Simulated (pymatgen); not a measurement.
# Site occupancy in a powder pattern: S for O in BaBiClO₂

BaBiClO₂, orthorhombic, space group Cmcm (No. 63), a = 5.994 Å, b = 13.392 Å and c = 5.784 Å (computed by DFT). Kinematic patterns for neutrons of 1.225 Å, with 50 % of the O atoms replaced at random by S. Each pattern is scaled to its strongest line.

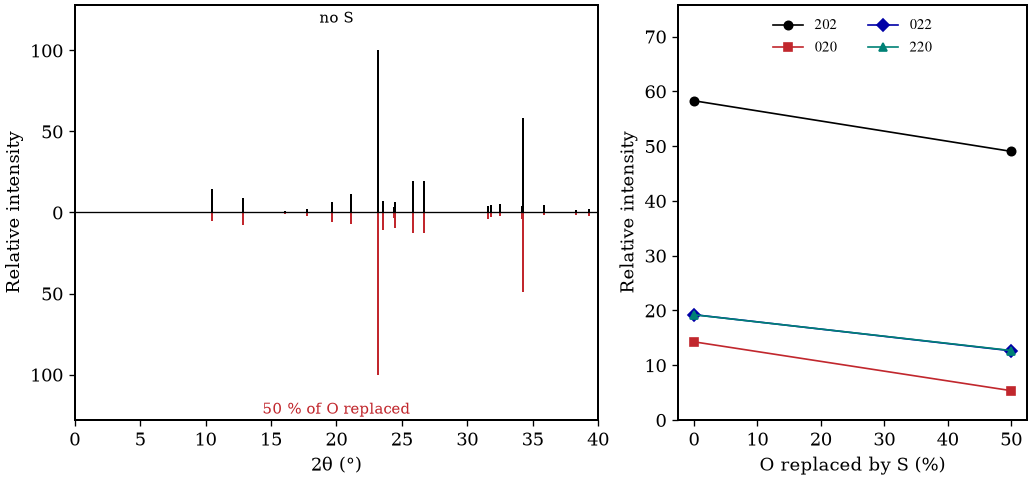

(202) at 34.23° changes most, from 58 % of the strongest line to 49 %. For neutrons O has a scattering length of 5.8 fm and S one of 2.8 fm, so the site's average goes to 4.3 fm. The cell was kept fixed, so the lines stay where they are; in a real solid solution the lattice constants would change too and shift them. The structure is taken as given: this run doesn't tell whether it is the form that the compound takes at room conditions.

Wall times of the underlying runs (pymatgen, neutron powder pattern, BaBiClO2): 2 runs, 1.5 s each, on 1 thread of Arm Neoverse V1, shared host.
